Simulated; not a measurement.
# As3Ir: from the listed structure to its properties, part 2 of 2

The task, for As3Ir: find the equilibrium cell and compute bands, density of states and charges.

DFT LDA, scalar-relativistic, plane waves, PAW. Earlier steps stand in the parts before.

**4. Bands, states and charges**

The input, input.yaml:

```yaml
crystal:
  lattice:
    - [-4.2171667233, 4.2171667233, 4.2171667233]
    - [4.2171667233, -4.2171667233, 4.2171667233]
    - [4.2171667233, 4.2171667233, -4.2171667233]
  atoms:
    - { symbol: As, position: [0.4937658965, 0.1458863514, 0.3478795451] }
    - { symbol: As, position: [0.7980068063, 0.1458863514, 0.6521204549] }
    - { symbol: As, position: [0.5062341035, 0.8541136486, 0.6521204549] }
    - { symbol: As, position: [0.2019931937, 0.8541136486, 0.3478795451] }
    - { symbol: As, position: [0.3478795451, 0.4937658965, 0.1458863514] }
    - { symbol: As, position: [0.6521204549, 0.7980068063, 0.1458863514] }
    - { symbol: As, position: [0.6521204549, 0.5062341035, 0.8541136486] }
    - { symbol: As, position: [0.3478795451, 0.2019931937, 0.8541136486] }
    - { symbol: As, position: [0.1458863514, 0.3478795451, 0.4937658965] }
    - { symbol: As, position: [0.1458863514, 0.6521204549, 0.7980068063] }
    - { symbol: As, position: [0.8541136486, 0.6521204549, 0.5062341035] }
    - { symbol: As, position: [0.8541136486, 0.3478795451, 0.2019931937] }
    - { symbol: Ir, position: [0.5, 0.5, 0.5] }
    - { symbol: Ir, position: [0.0, 0.0, 0.5] }
    - { symbol: Ir, position: [0.5, 0.0, 0.0] }
    - { symbol: Ir, position: [0.0, 0.5, 0.0] }
basis:
  ecutwfc: 420
kpoints:
  mp_grid: { grid: [6, 6, 6] }
  band_path:
    path:
      - [[0.0, 0.0, 0.0], [0.5, -0.5, 0.5], [0.0, 0.0, 0.5], [0.0, 0.0, 0.0], [0.25, 0.25, 0.25], [0.5, -0.5, 0.5]]
      - [[0.25, 0.25, 0.25], [0.0, 0.0, 0.5]]
    npoints: 10
hamiltonian:
  xc: lda
scf:
  occupations: { method: gaussian, width: 0.01 }
  n_extra_bands: 40
output:
  forces: true
  stress: true
  eigenvalues: true
  populations: true
  dos: { projected: true, de: 0.02, nscf_kmesh: { grid: [9, 9, 9] } }
  bader: false
  write_density: true
  write_potential: true
  elf: true
  volumetric_format: npy
```

On the command line:

```bash
dft run input.yaml --threads 4 --pin off --max-ram 10240MiB --backend cpu --events-out ev --progress --plain --runs-dir out
```

The program printed:

```text
Warning: RAYON_NUM_THREADS=4 ignored (pool sized by the plan → 4); use --threads N
scf.n_extra_bands = 40 over 124 filled bands (N_el = 248.0): the run solves 164 bands
Engine: dft, x86_64-unknown-linux-gnu
Pseudopotentials: kind: paw
Pseudopotential: As, paw, valence charge 15, recommended cutoff 420 eV (normal), As.paw
Pseudopotential: Ir, paw, valence charge 17, recommended cutoff 420 eV (normal), Ir.paw
Functional definition: SPW92
  exchange = slater_x
  correlation = pw_c
Crystal: 16 atoms, lattice volume = 300.001 Å³
Basis set: ecut = 420 eV, 5895 PW (Γ)
Bands: 164, of which v1, the nominal top of the filled ones, is band 124 counted from 1 (123 counted from 0)
Symmetry: 24 space group operations
Space group: Im-3 (ITA 204), of the structure as read, at distance tolerance 6.7e-5 Å
k-points: 18 of 216
Non-local potential: As, projectors of the file, l = 0: 2, l = 1: 2, l = 2: 3, l = 3: 1
Non-local potential: Ir, projectors of the file, l = 0: 3, l = 1: 2, l = 2: 2, l = 3: 1
PAW form: soft (Blöchl's): semilocal exchange-correlation on the pseudo side does not see the compensation charge
PAW frozen core: As, regenerated for the run's functional, and the local potential with it (the file was generated under x = pbe(κ = 0.804, μ = 0.2195149727645171), c = pbe(β = 0.06672455060314922))
PAW frozen core: Ir, regenerated for the run's functional, and the local potential with it (the file was generated under x = pbe(κ = 0.804, μ = 0.2195149727645171), c = pbe(β = 0.06672455060314922))
PAW one-centre angular grid: As, 590 points (default); XC on 64 Gauss nodes
PAW one-centre angular grid: Ir, 590 points (default); XC on 64 Gauss nodes
Initial density: superposition of atomic densities (neutral atoms: chi_scale 0, normalization atom), corrected by the library's trained network
Initial wavefunctions: pseudopotential atomic-orbital guess
Functional: x = slater, c = lda
SCF iter   1: F=—  HF=-103944.679374 eV  |F-HF|=—  |Δ(HF+E_count)|=         —  Δρ=4.90e-3  dr2=3.69e-2  ethr=1.77e-3  ⟨swp⟩=6.0  Hψ=10876  notcnv=0  defer=17
preconditioner: auto → Resta (q_TF=auto, 2.643 Å⁻¹)  ε∞=4.5  [insulator: Δε(μ)=0.186 eV  Ē_g=11.255 eV  σ=0.010 eV  W_gap=1.00  n_scr=86 (ndim 8)  ℏωp=21.0 eV  f_vac=0.055  D(μ)=0.00/eV (n_scr^D=0)  ε∞_Penn≈4.5]
SCF iter   2: F=—  HF=-103944.671488 eV  |F-HF|=—  |Δ(HF+E_count)|=   7.89e-3  Δρ=2.58e-3  dr2=9.98e-3  ethr=1.49e-5  ⟨swp⟩=3.0  Hψ=5460  notcnv=0  defer=606
SCF iter   3: F=—  HF=-103944.669414 eV  |F-HF|=—  |Δ(HF+E_count)|=   2.07e-3  Δρ=9.82e-4  dr2=3.05e-3  ethr=4.02e-6  ⟨swp⟩=2.0  Hψ=3220  notcnv=0  defer=606
SCF iter   4: F=—  HF=-103944.668891 eV  |F-HF|=—  |Δ(HF+E_count)|=   5.23e-4  Δρ=2.07e-4  dr2=1.75e-4  ethr=1.23e-6  ⟨swp⟩=2.0  Hψ=3226  notcnv=0  defer=606
SCF iter   5: F=—  HF=-103944.668869 eV  |F-HF|=—  |Δ(HF+E_count)|=   2.20e-5  Δρ=8.14e-5  dr2=2.14e-5  ethr=7.07e-8  ⟨swp⟩=2.2  Hψ=4188  notcnv=0  defer=606
SCF iter   6: F=—  HF=-103944.668645 eV  |F-HF|=—  |Δ(HF+E_count)|=   2.23e-4  Δρ=1.75e-5  dr2=2.57e-6  ethr=8.61e-9  ⟨swp⟩=2.4  Hψ=4365  notcnv=0  defer=606
SCF iter   7: F=—  HF=-103944.668647 eV  |F-HF|=—  |Δ(HF+E_count)|=   1.70e-6  Δρ=5.47e-6  dr2=2.84e-7  ethr=1.03e-9  ⟨swp⟩=2.0  Hψ=3087  notcnv=0  defer=606
SCF iter   8: F=-103944.668647 eV  HF=-103944.668647 eV  |F-HF|=2.66e-9  |Δ(HF+E_count)|=   2.27e-7  Δρ=1.28e-6  dr2=6.71e-9  ethr=4.03e-11  ⟨swp⟩=13.1  Hψ=20048  notcnv=0
SCF 1 converged in 8 iterations: F = -103944.668647 eV  dr2 = 6.71e-9
NSCF: frozen V_eff on 62 k-points
NSCF: frozen V_eff on 45 k-points
SCF converged after 8 iterations
Free energy (F): -103944.668647 eV
Harris-Foulkes:  -103944.668647 eV  (|F-HF|=2.66e-9)
Internal energy: -103944.668647 eV  (E = F + TS)
E sigma→0 (E₀):  -103944.668647 eV
Fermi energy:    14.229956 eV
--- Per-component energies (eV) ---
  E_band       = -3417.155458
  E_kinetic    = 3757.911135
  E_local      = -26989.032150  (includes V_loc(G=0)·N_el)
  E_nonlocal   = -7654.296333
  E_hartree    = 13943.381817
  E_xc         = -2023.750668
  E_vxc        = -2168.599528  (∫ρ·V_xc dr)
  E_paw        = -56869.545267  (= ΣΔE_a)
  E_vpaw       = 1750.090826  (= ΣTr[D̂ρ^β])
  E_aug_tail   = 0.000291  (compensation charges beyond the density's cutoff)
  E_ewald      = -28135.886640
  E_core_change = 26.549169  (= ΣΔE_core)
  E_smearing   = -0.000000  (= −TS)
  E_closure    = 0.000000  (closes the sum)
  Σ components = -103944.668647   (vs F -103944.668647, Δ=0.00e0)
--- Forces (eV/Å), atoms counted from 1 ---
  atom   1  As    -0.00000000     0.00048339     0.00003630
  atom   2  As     0.00000000    -0.00048339     0.00003630
  atom   3  As     0.00000000    -0.00048339    -0.00003630
  atom   4  As    -0.00000000     0.00048339    -0.00003630
  atom   5  As     0.00003630    -0.00000000     0.00048339
  atom   6  As     0.00003630    -0.00000000    -0.00048339
  atom   7  As    -0.00003630     0.00000000    -0.00048339
  atom   8  As    -0.00003630     0.00000000     0.00048339
  atom   9  As     0.00048339     0.00003630     0.00000000
  atom  10  As    -0.00048339     0.00003630     0.00000000
  atom  11  As    -0.00048339    -0.00003630     0.00000000
  atom  12  As     0.00048339    -0.00003630     0.00000000
  atom  13  Ir     0.00000000    -0.00000000     0.00000000
  atom  14  Ir     0.00000000    -0.00000000    -0.00000000
  atom  15  Ir     0.00000000    -0.00000000    -0.00000000
  atom  16  Ir     0.00000000    -0.00000000     0.00000000
  max |Σ_I F_I| component: 1.84e-18 eV/Å
--- Stress (GPa, compression-positive) ---
       -0.029048      -0.000000      -0.000000
       -0.000000      -0.029048       0.000000
        0.000000      -0.000000      -0.029048
  P = ⅓ Tr σ = -0.0290 GPa (-0.290 kbar)
--- Band table (eV; the first three rows and the last of 18) ---
  k-point 0: bands = ["-78.8418", "-78.8418", "-78.8418", "-78.8418", "-35.7577", "-35.7577", "-35.7577", "-35.7563", "-35.7563", "-35.7563", "-35.7546", "-35.7546", "-35.5961", "-35.5961", "-35.5961", "-35.5943", "-22.5866", "-22.5866", "-22.5827", "-22.5478", "-22.5478", "-22.5478", "-22.5455", "-22.5455", "-22.5421", "-22.5165", "-22.5165", "-22.5165", "-22.5135", "-22.5135", "-22.5135", "-22.5000", "-22.5000", "-22.5000", "-22.4818", "-22.4818", "-22.4818", "-22.4789", "-22.4789", "-22.4789", "-22.4780", "-22.4780", "-22.4780", "-22.4640", "-22.4640", "-22.4631", "-22.4631", "-22.4631", "-22.4607", "-22.4598", "-22.4598", "-22.4598", "-22.4430", "-22.4430", "-22.4430", "-22.4420", "-22.4420", "-22.4399", "-22.4387", "-22.4387", "-22.4387", "-22.4371", "-22.4371", "-22.4371", "-22.4295", "-22.4260", "-22.4260", "-22.4177", "-22.4177", "-22.4177", "-22.4127", "-22.4127", "-22.4127", "-22.4095", "-22.4095", "-22.4095", "-1.2980", "0.4999", "0.4999", "2.1267", "2.1267", "2.1267", "2.4776", "2.4776", "2.4776", "3.0753", "3.0753", "3.0753", "6.9057", "6.9057", "7.2208", "7.5968", "7.5968", "7.5968", "8.3213", "8.3213", "8.3213", "8.4531", "9.3340", "9.3340", "9.3340", "9.6395", "9.6395", "10.2663", "10.2663", "10.2663", "10.6018", "10.6018", "10.6018", "10.9417", "10.9417", "10.9417", "11.0232", "11.0232", "11.0232", "11.4842", "11.4842", "11.4842", "12.2628", "12.2628", "12.5858", "12.5858", "12.7191", "14.1414", "14.3191", "14.3191", "14.3191", "14.8210", "14.8210", "14.8210", "14.9007", "14.9007", "16.8112", "16.8112", "16.8112", "17.3566", "17.3566", "17.3566", "18.1373", "18.8009", "18.8009", "18.8009", "19.2630", "19.2630", "19.2630", "19.7079", "19.7079", "19.7079", "20.7652", "20.9196", "20.9196", "20.9410", "20.9410", "20.9410", "21.2909", "21.2909", "21.2909", "22.7329", "22.7329", "22.7329", "23.7082", "23.7082", "23.7082", "23.7104"]
[... 3 lines left out ...]
--- Löwdin populations: 16 sites ---
  site symbol       q [e]
     0     As     15.0321
     1     As     15.0321
     2     As     15.0321
     3     As     15.0321
     4     As     15.0321
     5     As     15.0321
     6     As     15.0321
     7     As     15.0321
     8     As     15.0321
     9     As     15.0321
    10     As     15.0321
    11     As     15.0321
    12     Ir     16.6487
    13     Ir     16.6487
    14     Ir     16.6487
    15     Ir     16.6487
  spilling = 0.004116 (of n_electrons = 248.000000)
```

It took 2.2 min on 4 threads of Intel Xeon at 2.50GHz (Skylake/Cascade Lake), shared host; peak memory 2.4 GiB.

Per atom:

```tsv
atom	Löwdin electrons
As1	15.03
As2	15.03
As3	15.03
As4	15.03
As5	15.03
As6	15.03
As7	15.03
As8	15.03
As9	15.03
As10	15.03
As11	15.03
As12	15.03
Ir13	16.65
Ir14	16.65
Ir15	16.65
Ir16	16.65
```

The Löwdin counts miss 1.02 of the 248 electrons, which the atomic orbitals do not span, so they are no charges.

bands.tsv at the labelled points (eV, zero at the valence-band top; the bands nearest the gap):

```
point  band 121  band 122  band 123  band 124  band 125  band 126  band 127  band 128
    Γ     -1.55     -1.55     -1.42      0.00      0.18      0.18      0.18      0.68
    H     -2.64     -2.23     -2.23     -2.23      0.77      0.77      0.77      1.24
    N     -1.90     -1.74     -1.49     -1.39      0.45      0.65      0.98      1.03
    Γ     -1.55     -1.55     -1.42      0.00      0.18      0.18      0.18      0.68
    P     -1.62     -1.62     -1.62     -1.24      0.25      1.24      1.24      1.24
    H     -2.64     -2.23     -2.23     -2.23      0.77      0.77      0.77      1.24
    P     -1.62     -1.62     -1.62     -1.24      0.25      1.24      1.24      1.24
    N     -1.90     -1.74     -1.49     -1.39      0.45      0.65      0.98      1.03
```

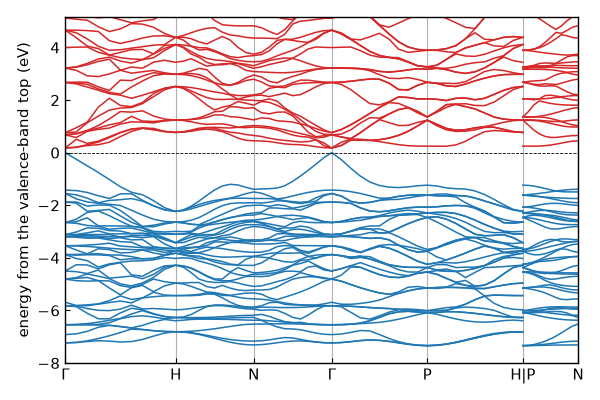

Bands along the path; filled bands blue, empty bands red. Deeper bands lie below the window drawn.

Counts of states by energy window (eV from the valence-band top), total and by projection:

```
from  to  total  As 4s  As 4p  Ir 5d
  -8  -7   3.72   0.11   2.72   0.70
  -7  -6   9.13   0.31   5.49   2.77
  -6  -5  11.35   0.29   6.09   4.64
  -5  -4  10.96   0.53   4.99   5.09
  -4  -3  15.52   0.59   4.96   9.50
  -3  -2  13.50   0.40   6.95   5.72
  -2  -1   7.67   0.14   5.16   2.09
  -1   0   0.15   0.01   0.11   0.02
   0   1   6.76   1.13   3.36   1.83
   1   2   8.53   0.98   5.05   1.81
   2   3   8.48   0.56   5.78   1.28
   3   4  10.07   0.33   7.29   1.11
   4   5   6.18   0.16   3.35   0.61
   5   6   7.08   0.12   2.38   0.42
```

Below -8 eV lie 176 or so more states.

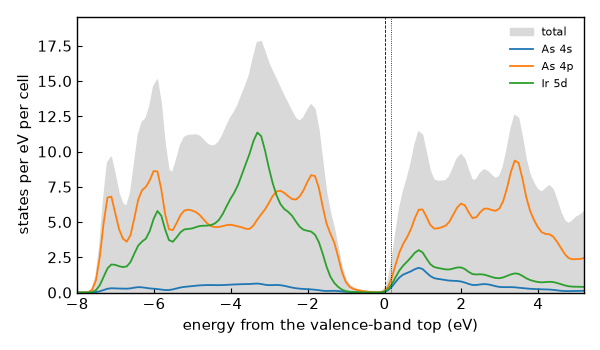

Total and projected density of states, smoothed over about 0.40 eV. The dotted line marks the lowest empty level found on the path.

The maps below are laid out on this run's own conventional cell (a, b, c = 8.434, 8.434, 8.434 Å).

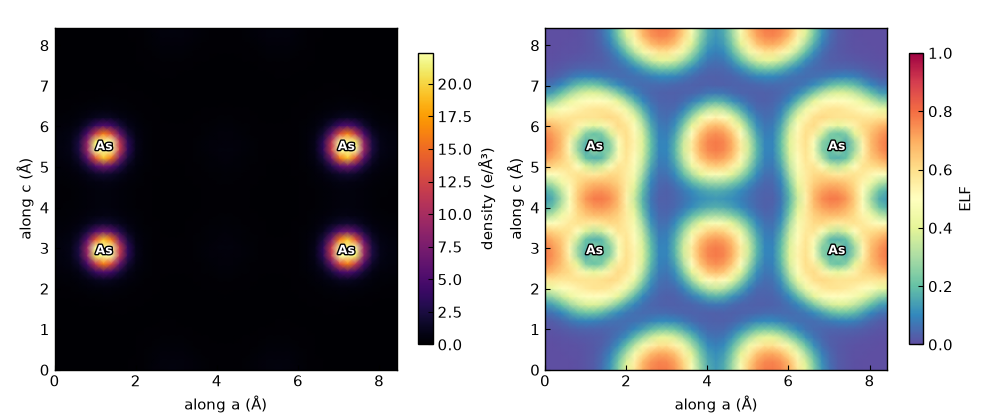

Density (left) and ELF (right) in a lattice plane of the grid's cell (edges 8.43 and 8.43 Å, at 0.000 of the third edge), which holds As. Only atoms in the plane are labelled; the density scale stops at 22.36 e/Å³. Both are smooth fields of the valence electrons: close to the nuclei they are not physical.

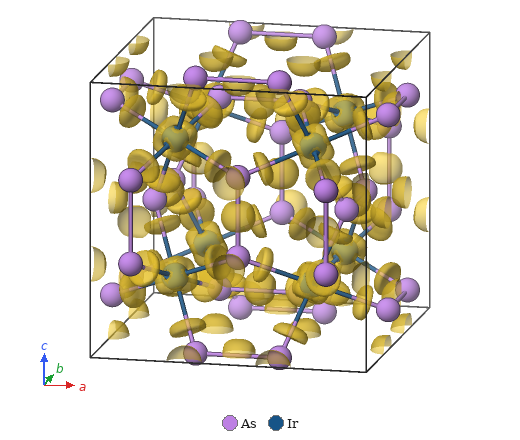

Surface of ELF = 0.65, drawn in one cell.

Maxima of ELF outside the ion cores: 0.78 on the As–As line, 1.2 Å from As; 0.71 on the As–Ir line, 0.9 Å from As.

**5. What came out**

The summary covers parts 1 to 2. Changes of volume or cell count from the first structure of part 1.

| quantity | value |
| --- | --- |
| relaxed cell (conventional) | a = 8.434 Å, b = 8.434 Å, c = 8.434 Å, α = 90.00°, β = 90.00°, γ = 90.00° |
| space group (0.01 Å) | Im-3 (No. 204) |
| volume | 18.75 Å³/atom |
| formation energy (elements from runs with the same settings, not shown) | -0.44 eV/atom |
| gap | 0.18 eV, direct on the path |

What this shows: Relaxation lowered the volume by 1.2 %. LDA usually gives cells that are too small. A measured lattice constant a of As3Ir is 8.4697 Å (powder; “Superconductivity in alkaline earth metal-filled skutterudites BaxIr4X12 (X = As, P)”, 2017, arxiv:1708.05166); the calculated 8.434 Å misses it by -0.4 %. That is the cell relaxed with LDA, without thermal expansion or zero-point motion. The gap is 0.18 eV, with the valence top at Γ and the conduction bottom at Γ on the path. Of the projected weight, the top eV of the valence band is As 4p (77 %), and the lowest eV of the conduction band As 4p (53 %) and Ir 5d (28 %). These runs have no spin-orbit coupling; with Ir it would split and shift bands.
